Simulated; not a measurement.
# InGa2N3 (Cmc2_1): G0W0 on DFT+U starts

Wanted: the sensitivity of G0W0 for InGa2N3 (Cmc2_1) to the U on Ga d.

Main program and level: unnamed code; G0W0 on a series of starts, plane waves, PAW.

## Step 1: The structure

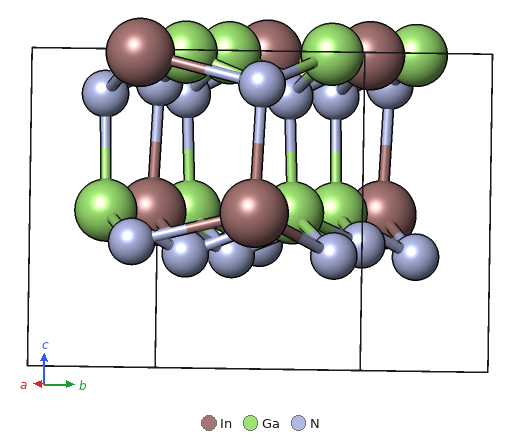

Start, viewed slightly off an axis; indium brown, gallium green, nitrogen light blue. This picture shows the conventional cell, with its axes. Some periodic images of atoms are drawn too.

Structure file:

```cif
data_structure
_symmetry_space_group_name_H-M 'Cmc2_1'
_symmetry_Int_Tables_number 36
_cell_length_a 10.0087
_cell_length_b 5.7730
_cell_length_c 5.3903
_cell_angle_alpha 90.000
_cell_angle_beta 90.000
_cell_angle_gamma 90.000
_cell_volume 311.45
loop_
_atom_site_label
_atom_site_type_symbol
_atom_site_symmetry_multiplicity
_atom_site_Wyckoff_symbol
_atom_site_fract_x
_atom_site_fract_y
_atom_site_fract_z
_atom_site_occupancy
In1 In 4 a 0.00000 0.67473 0.48970 1
Ga1 Ga 8 b 0.67047 0.66338 0.49257 1
N1 N 8 b 0.68025 0.65343 0.85888 1
N2 N 4 a 0.00000 0.69255 0.89539 1
```

The cell and positions are those that the Materials Project relaxed with its own functionals (PBE, PBE+U or r2SCAN), kept fixed.

## Step 2: Start PBE

Now the one-shot GW correction: screening in the RPA, then the self-energy of the levels asked for. This step takes PAW set soft_1 files.

This step: G0W0 on PBE, plane waves, PAW; PAW set soft_1.

The input, input.yaml:

```yaml
crystal:
  lattice:
    - [5.0043409607, -2.8865205108, 0.0]
    - [5.0043409607, 2.8865205108, 0.0]
    - [0.0, 0.0, 5.390303]
  atoms:
    - { symbol: In, position: [0.325265, 0.674735, 0.989696] }
    - { symbol: In, position: [0.674735, 0.325265, 0.489696] }
    - { symbol: Ga, position: [0.007088, 0.333852, 0.992575] }
    - { symbol: Ga, position: [0.666148, 0.992912, 0.992575] }
    - { symbol: Ga, position: [0.992912, 0.666148, 0.492575] }
    - { symbol: Ga, position: [0.333852, 0.007088, 0.492575] }
    - { symbol: "N", position: [0.026825, 0.333679, 0.358883] }
    - { symbol: "N", position: [0.666321, 0.973175, 0.358883] }
    - { symbol: "N", position: [0.973175, 0.666321, 0.858883] }
    - { symbol: "N", position: [0.333679, 0.026825, 0.858883] }
    - { symbol: "N", position: [0.307445, 0.692555, 0.395389] }
    - { symbol: "N", position: [0.692555, 0.307445, 0.895389] }
kpoints:
  mp_grid: { grid: [3, 3, 2] }
hamiltonian:
  xc: pbe
  pseudopotentials: { kind: paw, paw: { folder: soft_1 } }
scf:
  occupations: { method: fixed }
gw:
  n_empty_bands: 649
  ecut_chi: 150.0
  qp_bands: [v4, c4]
  qp_kpoints: band_edges
  screening: { model: contour_deformation }
```

Run with:

```sh
dft run input.yaml --threads 2 --pin off --max-ram 92160MiB --backend cuda --events-out ev --progress --plain --runs-dir out --devices 1 --max-vram 13GiB
```

Numbers of over 12 decimals in the logs are rounded to 6 here.

What it wrote:

```text
GPUs: using 1 of 1 available (devices: 1).
Engine: dft, x86_64-unknown-linux-gnu
Pseudopotentials: kind: paw
Pseudopotential: In, paw, valence charge 13, recommended cutoff 420 eV (normal), soft_1/In.paw
Pseudopotential: Ga, paw, valence charge 13, recommended cutoff 420 eV (normal), soft_1/Ga.paw
Pseudopotential: N, paw, valence charge 5, recommended cutoff 420 eV (normal), soft_1/N.paw
Functional definition: PBE
  parameter kappa = 0.804
  parameter beta = 0.066725
  exchange = pbe_x(kappa = kappa, mu = beta*pi^2/3)
  correlation = pbe_c(beta = beta)
device memory: the entry about to start is reckoned to put 2.4 GiB on a device that reports 39.7 GiB free (of which the cap on the GPU budget leaves the run 13.0 GiB)
GPU FFT provider: cuFFT
GPU libraries: cuBLAS 13.8.2, cuFFT 12.4.0, cuSOLVER 12.3.4
Crystal: 12 atoms, lattice volume = 155.727 Å³
Basis set: ecut = 420 eV, 3007 PW (Γ)
Bands: 66, of which v1, the nominal top of the filled ones, is band 54 counted from 1 (53 counted from 0)
Symmetry: 4 space group operations
Space group: Cmc21 (ITA 36), of the structure as read, at distance tolerance 5.4e-5 Å
k-points: 8 of 18
Non-local potential: In, projectors of the file, l = 0: 2, l = 1: 2, l = 2: 2, l = 3: 1
Non-local potential: Ga, projectors of the file, l = 0: 2, l = 1: 2, l = 2: 3, l = 3: 1
Non-local potential: N, projectors of the file, l = 0: 2, l = 1: 2, l = 2: 1
PAW form: soft (Blöchl's): semilocal exchange-correlation on the pseudo side does not see the compensation charge
PAW one-centre angular grid: In, 590 points (default); XC on 64 Gauss nodes
PAW one-centre angular grid: Ga, 590 points (default); XC on 64 Gauss nodes
PAW one-centre angular grid: N, 110 points (default); XC on 64 Gauss nodes
Initial density: superposition of atomic densities (chi_scale 0.1, normalization cell, long waves kept (reshape's long-wave potential 0.03 eV rms))
Initial wavefunctions: pseudopotential atomic-orbital guess
GPU buffer pool allocated for 64000 grid points (all kernels)
GPU transforms: local potential and band sums: pruned to the plane-wave sphere, on 40×40×40
Functional: x = pbe(κ = 0.804, μ = 0.219515), c = pbe(β = 0.066725)
SCF iter   1: F=—  HF=-28638.483686 eV  |F-HF|=—  |Δ(HF+E_count)|=         —  Δρ=9.45e-2  dr2=1.39e1  ethr=3.10e-3  ⟨swp⟩=4.9  Hψ=1521  notcnv=0  defer=75
preconditioner: auto → Resta (q_TF=auto, 2.567 Å⁻¹)  ε∞=4.7  [insulator: Δε(μ)=1.695 eV  Ē_g=15.969 eV  n_scr=46 (ndim 8)  ℏωp=30.9 eV  f_vac=0.000  ε∞_Penn≈4.7]
SCF iter   2: F=—  HF=-28635.132453 eV  |F-HF|=—  |Δ(HF+E_count)|=    3.35e0  Δρ=4.08e-2  dr2=1.40e0  ethr=3.10e-3  ⟨swp⟩=2.6  Hψ=1098  notcnv=0  defer=70
SCF iter   3: F=—  HF=-28634.927731 eV  |F-HF|=—  |Δ(HF+E_count)|=   2.05e-1  Δρ=1.71e-2  dr2=3.46e-1  ethr=1.30e-3  ⟨swp⟩=2.0  Hψ=501  notcnv=0  defer=80
SCF iter   4: F=—  HF=-28634.885206 eV  |F-HF|=—  |Δ(HF+E_count)|=   4.25e-2  Δρ=2.87e-3  dr2=1.64e-2  ethr=3.21e-4  ⟨swp⟩=2.9  Hψ=893  notcnv=0  defer=80
SCF iter   5: F=—  HF=-28634.884698 eV  |F-HF|=—  |Δ(HF+E_count)|=   5.08e-4  Δρ=2.33e-3  dr2=5.60e-3  ethr=1.51e-5  ⟨swp⟩=2.0  Hψ=931  notcnv=0  defer=80
SCF iter   6: F=—  HF=-28634.888003 eV  |F-HF|=—  |Δ(HF+E_count)|=   3.31e-3  Δρ=8.69e-4  dr2=9.43e-4  ethr=5.19e-6  ⟨swp⟩=2.0  Hψ=885  notcnv=0  defer=80
SCF iter   7: F=—  HF=-28634.888551 eV  |F-HF|=—  |Δ(HF+E_count)|=   5.48e-4  Δρ=1.77e-4  dr2=5.49e-5  ethr=8.73e-7  ⟨swp⟩=2.0  Hψ=887  notcnv=0  defer=80
SCF iter   8: F=—  HF=-28634.888633 eV  |F-HF|=—  |Δ(HF+E_count)|=   8.13e-5  Δρ=5.36e-5  dr2=4.83e-6  ethr=5.09e-8  ⟨swp⟩=2.0  Hψ=960  notcnv=0  defer=55
SCF iter   9: F=—  HF=-28634.888639 eV  |F-HF|=—  |Δ(HF+E_count)|=   5.97e-6  Δρ=5.66e-5  dr2=5.65e-6  ethr=4.47e-9  ⟨swp⟩=2.0  Hψ=917  notcnv=0  defer=66
SCF iter  10: F=-28634.888638 eV  HF=-28634.888638 eV  |F-HF|=3.16e-8  |Δ(HF+E_count)|=   9.26e-7  Δρ=5.15e-6  dr2=3.14e-8  ethr=9.26e-11  ⟨swp⟩=9.8  Hψ=2327  notcnv=0
[...]
NSCF: frozen V_eff on 1 k-points
device memory: the entry about to start is reckoned to put 0.9 GiB on a device that reports 29.1 GiB free (of which the cap on the GPU budget leaves the run 13.0 GiB)
NSCF: frozen V_eff on 1 k-points
SCF converged after 10 iterations
Free energy (F): -28634.888638 eV
Harris-Foulkes:  -28634.888638 eV  (|F-HF|=3.16e-8)
Internal energy: -28634.888638 eV  (E = F + TS)
E sigma→0 (E₀):  -28634.888638 eV
Fermi energy:    9.377044 eV
--- Per-component energies (eV) ---
  E_band       = -45.416038
  E_kinetic    = 1651.354633
  E_local      = -8239.603065  (includes V_loc(G=0)·N_el)
  E_nonlocal   = 508.374867
  E_hartree    = 4614.170894
  E_xc         = -889.452196
  E_vxc        = -847.622724  (∫ρ·V_xc dr)
  E_paw        = -17177.851042  (= ΣΔE_a)
  E_vpaw       = -2346.274100  (= ΣTr[D̂ρ^β])
  E_aug_tail   = 0.004690  (compensation charges beyond the density's cutoff)
  E_ewald      = -9101.887418
  E_smearing   = -0.000000  (= −TS)
  E_closure    = -0.000000  (closes the sum)
  Σ components = -28634.888638   (vs F -28634.888638, Δ=0.00e0)
--- Band table (eV; the first three rows and the last of 8) ---
  k-point 0: bands = [... 50 lower, 8.4872, 9.3408, 9.3751, 9.3770, 10.2694, 12.8015, 14.5694, 14.6026, ... 8 higher]
  k-point 1: bands = [... 50 lower, 8.9027, 8.9027, 8.9157, 8.9157, 12.6564, 12.6564, 15.0633, 15.0633, ... 8 higher]
  k-point 2: bands = [... 50 lower, 8.0229, 8.2184, 8.9761, 9.0044, 12.1587, 13.7920, 14.5680, 14.8458, ... 8 higher]
  k-point 7: bands = [... 50 lower, 8.0856, 8.0856, 8.1471, 8.1471, 13.3359, 13.3359, 13.8981, 13.8981, ... 8 higher]
--- G₀W₀: contour deformation, 7 samples at zero and on the imaginary axis and 1 off it, 18 q-points, 649 empty bands' worth ---
  eigenvalues of the whole cell's RPA ε∞ on this k-mesh (on a slab, of 1 + 4πα/V) = 16.7810, 16.8192, 16.9269; static W/v taken at q = 0 is 0.059423
  bands read: the sum over 703 bands ends inside a degenerate multiplet in 4 slots, whose members it reads at an even weight; the widest, k=1: bands 703 to 704 (counted from 1) at 1/2 each
  gw.qp_kpoints: band_edges: 7 of 8 stored k-points solved, in 1 pass; an edge of the gap read off the rows below is read off those points alone
    valence top: of the k-points left out ik 5 came nearest to being solved in a further pass, in band 53 (counted from 1, as in the quasiparticle table): it holds the edge there only if its correction is more favourable than any solved in that band by at least 0.928 eV; those differ by 0.093 eV
    conduction bottom: of the k-points left out ik 5 came nearest to being solved in a further pass, in band 57 (counted from 1, as in the quasiparticle table): it holds the edge there only if its correction is more favourable than any solved in that band by at least 3.422 eV; those differ by 0.436 eV
    ik  band        ε_KS         Σx   Σc(E_QP)       V_xc       Z   E_QP_lin       E_QP  E_QP is
     0    51      8.4872   -22.1823     3.2338   -18.4766  0.7063     7.9987     8.0153  root
     0    52      9.3408   -23.0425     3.1276   -19.5084  0.7076     8.9230     8.9344  root
     0    53      9.3751   -23.1400     2.9924   -19.7591  0.7093     8.9765     8.9867  root
     0    54      9.3770   -23.0995     2.9834   -19.7266  0.7095     8.9774     8.9876  root
     0    55     10.2694   -11.5161    -3.5715   -15.3358  0.7428    10.5211    10.5175  root
     0    56     12.8015   -10.1533    -4.5093   -15.0059  0.7487    13.1525    13.1447  root
     0    57     14.5694    -7.1670    -4.3819   -11.5758  0.7567    14.5964    14.5964  root
     0    58     14.6026    -7.3519    -4.4154   -11.8221  0.7548    14.6576    14.6574  root
     1    51      8.9027   -22.6804     3.1511   -19.0905  0.7079     8.4501     8.4639  root
     1    52      8.9027   -22.6804     3.1511   -19.0905  0.7079     8.4501     8.4639  root
     1    53      8.9157   -22.6412     3.1443   -19.0595  0.7079     8.4648     8.4784  root
     1    54      8.9157   -22.6412     3.1443   -19.0595  0.7079     8.4648     8.4784  root
     1    55     12.6564   -11.1289    -4.2090   -15.7101  0.7353    13.0377    13.0285  root
     1    56     12.6564   -11.1289    -4.2090   -15.7101  0.7353    13.0377    13.0285  root
[...]
7    54      8.1471   -21.4092     3.2533   -17.6742  0.7021     7.6477     7.6654  root
     7    55     13.3359    -9.5091    -4.4231   -14.1978  0.7425    13.6060    13.6015  root
     7    56     13.3359    -9.5091    -4.4231   -14.1978  0.7425    13.6060    13.6015  root
     7    57     13.8981    -8.8555    -4.4716   -13.5672  0.7467    14.1417    14.1382  root
     7    58     13.8981    -8.8555    -4.4716   -13.5672  0.7467    14.1417    14.1382  root
```

The job ended after 37 s (1 × NVIDIA H100 80GB HBM3 (shared by 6 runs) with 2 threads of AMD EPYC 7R13 (Zen 3), shared host; peak memory 2 GiB; 46 s of CPU time).

Reading the cycles: dr2 is the Hartree energy of the density residual (eV), the measure of convergence; HF is the Harris–Foulkes estimate of the energy, which meets the free energy F at convergence.

Numbers from this step:

- bands summed: 703
- RPA ε∞ on this mesh (eigenvalues): 16.78, 16.82, 16.93
- plane waves in the screening matrix: 647
- q-points in the mesh: 18
- G0W0 gap on the mesh: 1.530 eV
- k of the valence top: 0, 0, 0
- k of the conduction bottom: 0, 0, 0
- starting gap on the mesh: 0.8923 eV
- Z at the valence top: 0.7095
- Z at the conduction bottom: 0.7428
- least direct G0W0 gap on the computed points: 1.530 eV

The gap on the mesh goes from 0.89 eV to 1.53 eV, a correction of +0.64 eV. Between the two edge states, bare exchange in place of the xc potential would open the gap by 7.19 eV, and correlation takes back 6.55 eV.

## Step 3: Start PBE+U(Ga-d,4)

A Hubbard term shifts the chosen shell in the start, and with it the screening and the orbitals.

This step: G0W0 on PBE+U, plane waves, PAW; PAW set soft_1.

input.yaml: that of step 2 with these lines changed.

```diff
@@ -22,2 +22,5 @@
   xc: pbe
+  hubbard:
+    projectors: ortho-atomic
+    sites: [{ species: Ga, l: d, u_eff: 4.0 }]
   pseudopotentials: { kind: paw, paw: { folder: soft_1 } }
```

What it wrote:

```text
GPUs: using 1 of 1 available (devices: 1).
[...]
GPU FFT provider: cuFFT
GPU libraries: cuBLAS 13.8.2, cuFFT 12.4.0, cuSOLVER 12.3.4
Crystal: 12 atoms, lattice volume = 155.727 Å³
Basis set: ecut = 420 eV, 3007 PW (Γ)
Bands: 66, of which v1, the nominal top of the filled ones, is band 54 counted from 1 (53 counted from 0)
[... 1 set-up line left out ...]
[...]
k-points: 8 of 18
[...]
GPU buffer pool allocated for 64000 grid points (all kernels)
[...]
SCF iter   1: F=—  HF=-28638.422466 eV  |F-HF|=—  |Δ(HF+E_count)|=         —  Δρ=9.51e-2  dr2=1.40e1  ethr=3.10e-3  ⟨swp⟩=4.9  Hψ=1522  notcnv=0  defer=75
[...]
SCF iter  10: F=-28634.794912 eV  HF=-28634.794911 eV  |F-HF|=6.75e-8  |Δ(HF+E_count)|=   1.19e-6  Δρ=6.72e-6  dr2=7.33e-8  ethr=9.26e-11  ⟨swp⟩=9.6  Hψ=2230  notcnv=0
SCF 1 converged in 10 iterations: F = -28634.794912 eV  dr2 = 7.33e-8
[...]
Occupation matrices written to <dir>
[...]
0    51      8.4725   -22.0333     3.2049   -18.3663  0.7075     7.9950     8.0103  root
     0    52      9.3179   -22.8284     3.0899   -19.3491  0.7088     8.9184     8.9285  root
     0    53      9.3508   -22.9142     2.9535   -19.5907  0.7105     8.9720     8.9808  root
     0    54      9.3527   -22.8689     2.9436   -19.5543  0.7107     8.9729     8.9818  root
     0    55     10.2713   -11.5069    -3.5690   -15.3304  0.7443    10.5295    10.5258  root
     0    56     12.8027   -10.1391    -4.5052   -14.9948  0.7503    13.1611    13.1531  root
     0    57     14.5664    -7.1036    -4.3859   -11.5242  0.7585    14.6011    14.6010  root
     0    58     14.6008    -7.3010    -4.4171   -11.7798  0.7564    14.6626    14.6624  root
[...]
7    55     13.3349    -9.4889    -4.4212   -14.1823  0.7440    13.6117    13.6071  root
     7    56     13.3349    -9.4889    -4.4212   -14.1823  0.7440    13.6117    13.6071  root
     7    57     13.8991    -8.8274    -4.4686   -13.5433  0.7483    14.1500    14.1463  root
     7    58     13.8991    -8.8274    -4.4686   -13.5433  0.7483    14.1500    14.1463  root
[key lines of the parts left out:]
SCF converged after 10 iterations
Free energy (F): -28634.794912 eV
Fermi energy:    9.352724 eV
```

Wall time 20 s (1 × NVIDIA H100 80GB HBM3 (shared by 6 runs) with 2 threads); peak memory 2 GiB; 28 s of CPU time.

This step gave:

```
bands summed                                 : 703
RPA ε∞ on this mesh (eigenvalues)            : 15.94, 15.99, 16.04
plane waves in the screening matrix          : 647
q-points in the mesh                         : 18
G0W0 gap on the mesh                         : 1.544 eV
k of the valence top                         : 0, 0, 0
k of the conduction bottom                   : 0, 0, 0
starting gap on the mesh                     : 0.9186 eV
Z at the valence top                         : 0.7107
Z at the conduction bottom                   : 0.7443
least direct G0W0 gap on the computed points : 1.544 eV
```

Against the run with 3×3×2 mesh, 649 empty bands, screening to 150 eV, PAW set soft_1 files on PBE, the gap moves by +0.014 eV, while the start moved by +0.03 eV.

## Step 4: Start PBE+U(Ga-d,5)

input.yaml: that of step 3 with these lines changed.

```diff
@@ -24,3 +24,3 @@
     projectors: ortho-atomic
-    sites: [{ species: Ga, l: d, u_eff: 4.0 }]
+    sites: [{ species: Ga, l: d, u_eff: 5.0 }]
   pseudopotentials: { kind: paw, paw: { folder: soft_1 } }
```

What it wrote:

```text
GPUs: using 1 of 1 available (devices: 1).
[...]
GPU FFT provider: cuFFT
GPU libraries: cuBLAS 13.8.2, cuFFT 12.4.0, cuSOLVER 12.3.4
Crystal: 12 atoms, lattice volume = 155.727 Å³
Basis set: ecut = 420 eV, 3007 PW (Γ)
Bands: 66, of which v1, the nominal top of the filled ones, is band 54 counted from 1 (53 counted from 0)
[... 1 set-up line left out ...]
[...]
k-points: 8 of 18
[...]
0    58     14.6004    -7.2899    -4.4175   -11.7705  0.7568    14.6637    14.6635  root
[...]
7    55     13.3348    -9.4845    -4.4208   -14.1789  0.7443    13.6129    13.6083  root
     7    56     13.3348    -9.4845    -4.4208   -14.1789  0.7443    13.6129    13.6083  root
     7    57     13.8993    -8.8213    -4.4679   -13.5380  0.7487    14.1518    14.1480  root
     7    58     13.8993    -8.8213    -4.4679   -13.5380  0.7487    14.1518    14.1480  root
[key lines of the parts left out:]
SCF converged after 10 iterations
Free energy (F): -28634.773678 eV
Fermi energy:    9.347585 eV
```

Run time: 26 s. Hardware: 1 × NVIDIA H100 80GB HBM3 (shared by 6 runs) with 2 threads; peak memory 2 GiB; 26 s of CPU time.

This step gave:

```
bands summed                                 : 703
RPA ε∞ on this mesh (eigenvalues)            : 15.77, 15.83, 15.86
plane waves in the screening matrix          : 647
G0W0 gap on the mesh                         : 1.548 eV
k of the valence top                         : 0, 0, 0
k of the conduction bottom                   : 0, 0, 0
starting gap on the mesh                     : 0.9241 eV
least direct G0W0 gap on the computed points : 1.548 eV
```

Against the run with 3×3×2 mesh, 649 empty bands, screening to 150 eV, PAW set soft_1 files on PBE+U(Ga-d,4), the gap moves by +0.004 eV.

## Step 5: Start PBE+U(Ga-d,8)

input.yaml: that of step 4 with these lines changed.

```diff
@@ -24,3 +24,3 @@
     projectors: ortho-atomic
-    sites: [{ species: Ga, l: d, u_eff: 5.0 }]
+    sites: [{ species: Ga, l: d, u_eff: 8.0 }]
   pseudopotentials: { kind: paw, paw: { folder: soft_1 } }
```

What it wrote:

```text
GPUs: using 1 of 1 available (devices: 1).
[...]
GPU FFT provider: cuFFT
GPU libraries: cuBLAS 13.8.2, cuFFT 12.4.0, cuSOLVER 12.3.4
Crystal: 12 atoms, lattice volume = 155.727 Å³
Basis set: ecut = 420 eV, 3007 PW (Γ)
Bands: 66, of which v1, the nominal top of the filled ones, is band 54 counted from 1 (53 counted from 0)
[... 1 set-up line left out ...]
[...]
k-points: 8 of 18
[...]
0    58     14.5993    -7.2595    -4.4183   -11.7448  0.7577    14.6664    14.6662  root
[...]
7    55     13.3343    -9.4728    -4.4195   -14.1696  0.7451    13.6162    13.6116  root
     7    56     13.3343    -9.4728    -4.4195   -14.1696  0.7451    13.6162    13.6116  root
     7    57     13.9000    -8.8047    -4.4659   -13.5235  0.7496    14.1567    14.1529  root
     7    58     13.9000    -8.8047    -4.4659   -13.5235  0.7496    14.1567    14.1529  root
[key lines of the parts left out:]
SCF converged after 10 iterations
Free energy (F): -28634.714477 eV
Fermi energy:    9.333933 eV
```

It took 26 s on 1 × NVIDIA H100 80GB HBM3 (shared by 6 runs) with 2 threads; peak memory 2 GiB.

Numbers from this step:

```yaml
bands_summed: 703
rpa_eps_infinity_on_this_mesh_eigenvalues: 15.31, 15.41, 15.41
plane_waves_in_the_screening_matrix: 647
g0w0_gap_on_the_mesh: 1.559 eV
k_of_the_valence_top: 0, 0, 0
k_of_the_conduction_bottom: 0, 0, 0
starting_gap_on_the_mesh: 0.9390 eV
least_direct_g0w0_gap_on_the_computed_points: 1.559 eV
```

Against the run with 3×3×2 mesh, 649 empty bands, screening to 150 eV, PAW set soft_1 files on PBE+U(Ga-d,5), the gap moves by +0.012 eV.

## Step 6: The series

All with 3×3×2 mesh, 649 empty bands, screening to 150 eV, PAW set soft_1 files. Times are wall times on 1 × NVIDIA H100 80GB HBM3 (shared by 6 runs) with 2 threads of AMD EPYC 7R13 (Zen 3), shared host, good to a factor of about two.

| U on Ga d (eV) | starting gap (eV) | G0W0 gap (eV) | shift (eV) | mean RPA ε∞ | time |
| --- | --- | --- | --- | --- | --- |
| 0 | 0.89 | 1.53 | +0.64 | 16.84 | 37 s |
| 4 | 0.92 | 1.54 | +0.63 | 15.99 | 20 s |
| 5 | 0.92 | 1.55 | +0.62 | 15.82 | 26 s |
| 8 | 0.94 | 1.56 | +0.62 | 15.38 | 26 s |

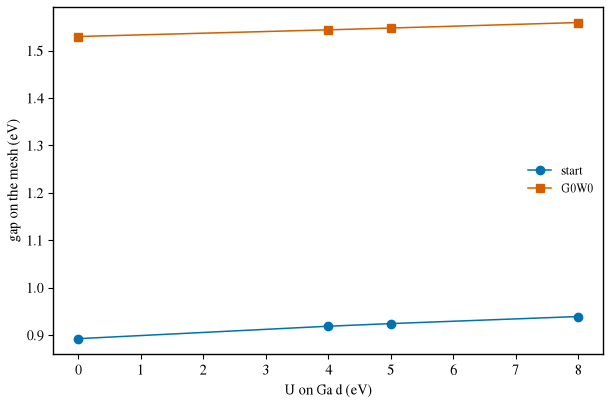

Starting and G0W0 gaps against the U on Ga d.

## Step 7: Outcome

| Quantity | Value |
| --- | --- |
| PBE | start 0.89 eV, G0W0 1.53 eV |
| PBE+U(Ga-d,4) | start 0.92 eV, G0W0 1.54 eV |
| PBE+U(Ga-d,5) | start 0.92 eV, G0W0 1.55 eV |
| PBE+U(Ga-d,8) | start 0.94 eV, G0W0 1.56 eV |
| known limits | not at the basis limit; no spin-orbit coupling; coarse k mesh |

**Reading.** From 0 to 8 eV the starting gap changes by +0.05 eV and the G0W0 gap by +0.03 eV, while the mean ε∞ goes from 16.84 to 15.38. The correction stays positive over the whole series, so no start here reproduces itself. Bands and cutoff are finite, so the gap is not at the basis limit. The miss can reach some tenths of an eV and take either sign; the mesh is an error of its own. The 3×3×2 mesh is coarse for this cell (its supercell is 11 Å along the shortest edge). The RPA ε∞ on it, from the PBE start, is 16.78, 16.82 and 16.93; such meshes misread the long-range screening, most where the gap is narrow. The many-body steps are scalar-relativistic: spin-orbit coupling is not in them.

[Paths, hosts, dates, memory and timing lines, banners, echoed tables and standing remarks are left out of the program output.]

[Logs are printed without paths, hosts, clocks, repeated set-up lines and the standing remarks that a program may print on its own settings, such as how far it seeks lower states.]

[Runs of the session that timed out or met a known fault of the program may be left out.]

[Cells called generated may have been cut or substituted from an entry of the Crystallography Open Database or the Materials Project.]

[Hosts, paths, dates, database ids (printed as entryN), source tags and the programs' standing remarks are cut or masked in the printed files.]
